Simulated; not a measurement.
# Black phosphorus under r²SCAN: how the plane-wave cutoff moves the result, part 2 of 2

A convergence test of the plane-wave cutoff. The geometry was relaxed under r²SCAN beforehand and stays fixed; 9 values are run, from 150 to 800 eV. Wanted are the values from which on the energy stays within 10 and 1 meV/atom, and the pressure within 0.5 GPa, of the last run. Within the series other settings stay, but some runs also write fields, which adds to their time. Spin polarisation is left out.

DFT r²SCAN, plane waves with PAW, scalar-relativistic.

## Step 7: Run at 350 eV

The run at 350 eV.

input.yaml

```yaml
crystal:
  lattice:
    - [1.653834659, -5.4984059606, 0.0]
    - [1.653834659, 5.4984059606, 0.0]
    - [0.0, 0.0, 4.5468944061]
  atoms:
    - { symbol: P, position: [0.0955109276, 0.9044890724, 0.9118095445] }
    - { symbol: P, position: [0.5955109276, 0.4044890724, 0.5881904555] }
    - { symbol: P, position: [0.9044890724, 0.0955109276, 0.0881904555] }
    - { symbol: P, position: [0.4044890724, 0.5955109276, 0.4118095445] }
hamiltonian:
  xc: r2scan
  pseudopotentials:
    kind: paw
    paw:
      P: "pseudopotentials/P.paw"
basis:
  ecutwfc: 350
  fft_grid_basis: typed
kpoints:
  mp_grid: { grid: [10, 10, 7], shift: [0, 0, 0] }
magnetization:
  spin_polarized: false
scf:
  occupations: { method: fermi_dirac, width: 0.05 }
  lower_state_search: "off"
output:
  stress: true
```

On the command line:

```
$ dft run input.yaml --threads 2 --pin off --max-ram 5120MiB --backend cpu --events-out ev --progress --plain --runs-dir out
```

Log, cut to the lines that bear on the results:

```text
Warning: basis.ecutwfc = 350 eV is below the records' recommended 500 eV, and the density's cutoff is lower with it unless basis.ecutrho_ratio is high enough to keep the records' density cutoff: compare with a run at a higher cutoff
Warning: RAYON_NUM_THREADS=2 ignored (pool sized by the plan → 2); use --threads N
[...]
Pseudopotentials: kind: paw
Pseudopotential: P, paw, valence charge 5, recommended cutoff 500 eV (meta_gga), <dir>
Functional definition: r2SCAN
[...]
Crystal: 4 atoms, lattice volume = 82.694 Å³
Basis set: ecut = 350 eV, 1217 PW (Γ), exchange–correlation on 144×144×120 points (64 copies of the dense FFT grid, shifted against one another)
Bands: 14, of which v1, the nominal top of the filled ones, is band 10 counted from 1 (9 counted from 0)
Symmetry: 8 space group operations
Space group: Cmce (ITA 64), of the structure as read, at distance tolerance 4.4e-5 Å
k-points: 124 of 700
[...]
SCF iter   1: F=-3036.623201 eV  HF=-3036.600624 eV  |F-HF|=2.26e-2  |Δ(HF+E_count)|=         —  Δρ=4.78e-3  dr2=2.18e-2  dr2_τ=3.17e-2  ethr=1.77e-3  ⟨swp⟩=7.5  Hψ=13429  notcnv=0
[...]
SCF iter   6: F=-3036.631416 eV  HF=-3036.631416 eV  |F-HF|=2.08e-8  |Δ(HF+E_count)|=   8.87e-7  Δρ=6.85e-6  dr2=2.59e-8  dr2_τ=7.74e-10  ethr=5.00e-10  ⟨swp⟩=4.0  Hψ=8364  notcnv=0
[...]
SCF converged after 6 iterations
Free energy (F): -3036.631416 eV
[...]
E sigma→0 (E₀):  -3036.631354 eV
Entropy (-TS):   -0.000122 eV (-0.031 meV/atom)
Fermi energy:    6.775732 eV
[...]
--- Stress (GPa, compression-positive) ---
       -0.422334       0.000000       0.000000
        0.000000       0.238910       0.000000
        0.000000       0.000000      -0.013445
  P = ⅓ Tr σ = -0.0656 GPa (-0.656 kbar)
```

It took 4 s on 2 threads of Intel Xeon Platinum 8488C (Sapphire Rapids), shared host; peak memory 0.6 GiB.

## Step 8: Run at 420 eV

The run at 420 eV.

Edit input.yaml of step 7 so:

```diff
@@ -17,3 +17,3 @@
 basis:
-  ecutwfc: 350
+  ecutwfc: 420
   fft_grid_basis: typed
@@ -28 +28,5 @@
   stress: true
+  write_density: true
+  write_potential: true
+  elf: true
+  volumetric_format: npy
```

On the command line:

```
$ dft run input.yaml --threads 2 --pin off --max-ram 5120MiB --backend cpu --events-out ev --progress --plain --runs-dir out
```

Log, cut to the lines that bear on the results:

```text
Warning: basis.ecutwfc = 420 eV is below the records' recommended 500 eV, and the density's cutoff is lower with it unless basis.ecutrho_ratio is high enough to keep the records' density cutoff: compare with a run at a higher cutoff
Warning: RAYON_NUM_THREADS=2 ignored (pool sized by the plan → 2); use --threads N
[...]
[... 3 set-up lines as earlier in the session ...]
[...]
Crystal: 4 atoms, lattice volume = 82.694 Å³
Basis set: ecut = 420 eV, 1649 PW (Γ), exchange–correlation on 160×160×128 points (64 copies of the dense FFT grid, shifted against one another)
Bands: 14, of which v1, the nominal top of the filled ones, is band 10 counted from 1 (9 counted from 0)
[... 2 set-up lines as earlier in the session ...]
k-points: 124 of 700
[...]
SCF iter   1: F=-3036.647379 eV  HF=-3036.626139 eV  |F-HF|=2.12e-2  |Δ(HF+E_count)|=         —  Δρ=4.64e-3  dr2=2.14e-2  dr2_τ=3.19e-2  ethr=1.77e-3  ⟨swp⟩=7.5  Hψ=13398  notcnv=0
[...]
SCF iter   6: F=-3036.655395 eV  HF=-3036.655395 eV  |F-HF|=2.04e-8  |Δ(HF+E_count)|=   8.87e-7  Δρ=6.78e-6  dr2=2.69e-8  dr2_τ=9.46e-10  ethr=5.00e-10  ⟨swp⟩=12.1  Hψ=17712  notcnv=0
[...]
SCF converged after 6 iterations
Free energy (F): -3036.655395 eV
[...]
E sigma→0 (E₀):  -3036.655334 eV
Entropy (-TS):   -0.000122 eV (-0.031 meV/atom)
Fermi energy:    6.775784 eV
[...]
--- Stress (GPa, compression-positive) ---
       -0.409921       0.000000       0.000000
        0.000000       0.223997       0.000000
        0.000000       0.000000      -0.007098
  P = ⅓ Tr σ = -0.0643 GPa (-0.643 kbar)
--- Band table (eV; the first three rows and the last of 124) ---
  k-point 0: bands = ["-9.8828", "-7.0024", "-3.5876", "-0.3835", "1.5499", "1.5811", "2.3499", "3.7934", "3.9357", "5.4132", "7.3759", "7.8797", "8.7601", "9.5982"]
[...]
```

It took 7.3 s on 2 threads of Intel Xeon Platinum 8488C (Sapphire Rapids), shared host; peak memory 0.7 GiB.

## Step 9: Run at 500 eV

The run at 500 eV.

Edit input.yaml of step 8 so:

```diff
@@ -17,3 +17,3 @@
 basis:
-  ecutwfc: 420
+  ecutwfc: 500
   fft_grid_basis: typed
@@ -28,5 +28 @@
   stress: true
-  write_density: true
-  write_potential: true
-  elf: true
-  volumetric_format: npy
```

On the command line:

```
$ dft run input.yaml --threads 2 --pin off --max-ram 5120MiB --backend cpu --events-out ev --progress --plain --runs-dir out
```

Log, cut to the lines that bear on the results:

```text
Warning: RAYON_NUM_THREADS=2 ignored (pool sized by the plan → 2); use --threads N
[...]
[... 3 set-up lines as earlier in the session ...]
[...]
Crystal: 4 atoms, lattice volume = 82.694 Å³
Basis set: ecut = 500 eV, 2107 PW (Γ), exchange–correlation on 180×180×144 points (64 copies of the dense FFT grid, shifted against one another)
Bands: 14, of which v1, the nominal top of the filled ones, is band 10 counted from 1 (9 counted from 0)
[... 2 set-up lines as earlier in the session ...]
k-points: 124 of 700
[...]
SCF iter   1: F=-3036.649064 eV  HF=-3036.627977 eV  |F-HF|=2.11e-2  |Δ(HF+E_count)|=         —  Δρ=4.63e-3  dr2=2.14e-2  dr2_τ=3.22e-2  ethr=1.77e-3  ⟨swp⟩=7.6  Hψ=13569  notcnv=0
[...]
SCF iter   6: F=-3036.657175 eV  HF=-3036.657175 eV  |F-HF|=2.10e-8  |Δ(HF+E_count)|=   9.47e-7  Δρ=6.83e-6  dr2=2.76e-8  dr2_τ=1.06e-9  ethr=5.00e-10  ⟨swp⟩=4.1  Hψ=8521  notcnv=0
[...]
SCF converged after 6 iterations
Free energy (F): -3036.657175 eV
[...]
E sigma→0 (E₀):  -3036.657114 eV
Entropy (-TS):   -0.000122 eV (-0.031 meV/atom)
Fermi energy:    6.775764 eV
[...]
--- Stress (GPa, compression-positive) ---
       -0.411095       0.000000       0.000000
        0.000000       0.222480       0.000000
        0.000000       0.000000      -0.008858
  P = ⅓ Tr σ = -0.0658 GPa (-0.658 kbar)
```

Run time: 7.7 s. Hardware: 2 threads of Intel Xeon Platinum 8488C (Sapphire Rapids), shared host; peak memory 0.83 GiB.

## Step 10: Run at 600 eV

The run at 600 eV.

Edit input.yaml of step 9 so:

```diff
@@ -17,3 +17,3 @@
 basis:
-  ecutwfc: 500
+  ecutwfc: 600
   fft_grid_basis: typed
```

On the command line:

```
$ dft run input.yaml --threads 2 --pin off --max-ram 5120MiB --backend cpu --events-out ev --progress --plain --runs-dir out
```

Log, cut to the lines that bear on the results:

```text
Warning: RAYON_NUM_THREADS=2 ignored (pool sized by the plan → 2); use --threads N
[...]
[... 3 set-up lines as earlier in the session ...]
[...]
Crystal: 4 atoms, lattice volume = 82.694 Å³
Basis set: ecut = 600 eV, 2757 PW (Γ), exchange–correlation on 192×192×160 points (64 copies of the dense FFT grid, shifted against one another)
Bands: 14, of which v1, the nominal top of the filled ones, is band 10 counted from 1 (9 counted from 0)
[... 2 set-up lines as earlier in the session ...]
k-points: 124 of 700
[...]
SCF iter   1: F=-3036.650866 eV  HF=-3036.629999 eV  |F-HF|=2.09e-2  |Δ(HF+E_count)|=         —  Δρ=4.63e-3  dr2=2.14e-2  dr2_τ=3.24e-2  ethr=1.77e-3  ⟨swp⟩=7.6  Hψ=13528  notcnv=0
[...]
SCF iter   6: F=-3036.658950 eV  HF=-3036.658950 eV  |F-HF|=2.14e-8  |Δ(HF+E_count)|=   9.85e-7  Δρ=6.89e-6  dr2=2.88e-8  dr2_τ=1.11e-9  ethr=5.00e-10  ⟨swp⟩=4.2  Hψ=8603  notcnv=0
[...]
SCF converged after 6 iterations
Free energy (F): -3036.658950 eV
[...]
E sigma→0 (E₀):  -3036.658889 eV
Entropy (-TS):   -0.000122 eV (-0.030 meV/atom)
Fermi energy:    6.775645 eV
[...]
--- Stress (GPa, compression-positive) ---
       -0.411608       0.000000       0.000000
        0.000000       0.222191       0.000000
        0.000000       0.000000      -0.010623
  P = ⅓ Tr σ = -0.0667 GPa (-0.667 kbar)
```

Run time: 9.1 s. Hardware: 2 threads of Intel Xeon Platinum 8488C (Sapphire Rapids), shared host; peak memory 0.94 GiB.

## Step 11: Run at 800 eV

The run at 800 eV.

Edit input.yaml of step 10 so:

```diff
@@ -17,3 +17,3 @@
 basis:
-  ecutwfc: 600
+  ecutwfc: 800
   fft_grid_basis: typed
```

On the command line:

```
$ dft run input.yaml --threads 2 --pin off --max-ram 5120MiB --backend cpu --events-out ev --progress --plain --runs-dir out
```

Log, cut to the lines that bear on the results:

```text
Warning: RAYON_NUM_THREADS=2 ignored (pool sized by the plan → 2); use --threads N
[...]
[... 3 set-up lines as earlier in the session ...]
[...]
Crystal: 4 atoms, lattice volume = 82.694 Å³
Basis set: ecut = 800 eV, 4207 PW (Γ), exchange–correlation on 216×216×180 points (64 copies of the dense FFT grid, shifted against one another)
Bands: 14, of which v1, the nominal top of the filled ones, is band 10 counted from 1 (9 counted from 0)
[... 2 set-up lines as earlier in the session ...]
k-points: 124 of 700
[...]
SCF iter   1: F=-3036.651518 eV  HF=-3036.630700 eV  |F-HF|=2.08e-2  |Δ(HF+E_count)|=         —  Δρ=4.64e-3  dr2=2.14e-2  dr2_τ=3.24e-2  ethr=1.77e-3  ⟨swp⟩=7.6  Hψ=13520  notcnv=0
[...]
SCF iter   6: F=-3036.659669 eV  HF=-3036.659669 eV  |F-HF|=2.12e-8  |Δ(HF+E_count)|=   1.01e-6  Δρ=6.96e-6  dr2=3.06e-8  dr2_τ=1.12e-9  ethr=5.00e-10  ⟨swp⟩=4.2  Hψ=8657  notcnv=0
[...]
SCF converged after 6 iterations
Free energy (F): -3036.659669 eV
[...]
E sigma→0 (E₀):  -3036.659608 eV
Entropy (-TS):   -0.000122 eV (-0.030 meV/atom)
Fermi energy:    6.775502 eV
[...]
--- Stress (GPa, compression-positive) ---
       -0.414267       0.000000       0.000000
        0.000000       0.220785       0.000000
        0.000000       0.000000      -0.012522
  P = ⅓ Tr σ = -0.0687 GPa (-0.687 kbar)
```

Run time: 13 s. Hardware: 2 threads of Intel Xeon Platinum 8488C (Sapphire Rapids), shared host; peak memory 1.2 GiB.

## Step 12: The series

Energies count from the run at 800 eV.

```tsv
cutoff (eV)	plane waves at Γ	E(σ → 0) (meV/atom)	P (GPa)	SCF cycles	CPU time
150	353	1663.64	1.89	7	4.2 s
200	537	572.24	-0.05	7	5.3 s
250	737	168.12	-0.37	6	4.9 s
300	979	40.08	-0.14	6	6.8 s
350	1217	7.06	-0.07	6	7.9 s
420	1649	1.07	-0.06	6	14 s
500	2107	0.62	-0.07	6	15 s
600	2757	0.18	-0.07	6	18 s
800	4207	0.00	-0.07	6	25 s
```

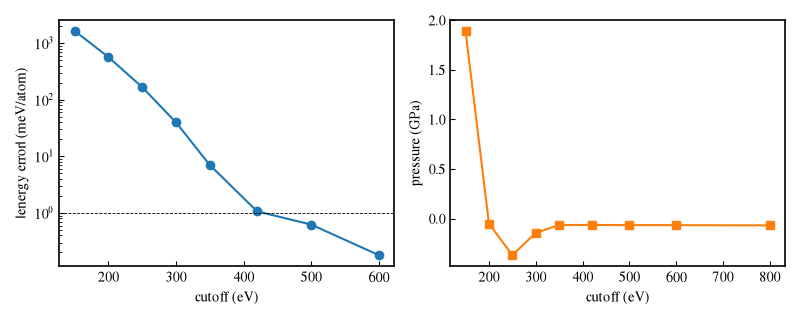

Energy and pressure against the plane-wave cutoff; the dashed line marks 1 meV/atom.

## Step 13: Summary of results

What follows sums up all 2 parts.

| quantity | value |
| --- | --- |
| E(σ → 0) stays within 10 meV/atom of 800 eV | from 350 eV on |
| E(σ → 0) stays within 1 meV/atom | from 500 eV on |
| pressure stays within 0.5 GPa | from 200 eV on |
| pressure at 800 eV | -0.07 GPa |
| CPU time, dearest over cheapest | 6 |
| run at the usual settings (mesh 9×9×7 against the series' 10×10×7, 500 eV) | +0.7 meV/atom from 800 eV, -0.07 GPa |

What this shows: At 150 eV the energy differs by +1664 meV/atom and the pressure by +2.0 GPa. Each step up in cutoff lowers the energy. Total energies within 1 meV/atom need 500 eV; differences between like structures often settle sooner. The cell taken over is 9 % larger than the measured one (19.03 Å³/atom, COD), which weighs on all values here.
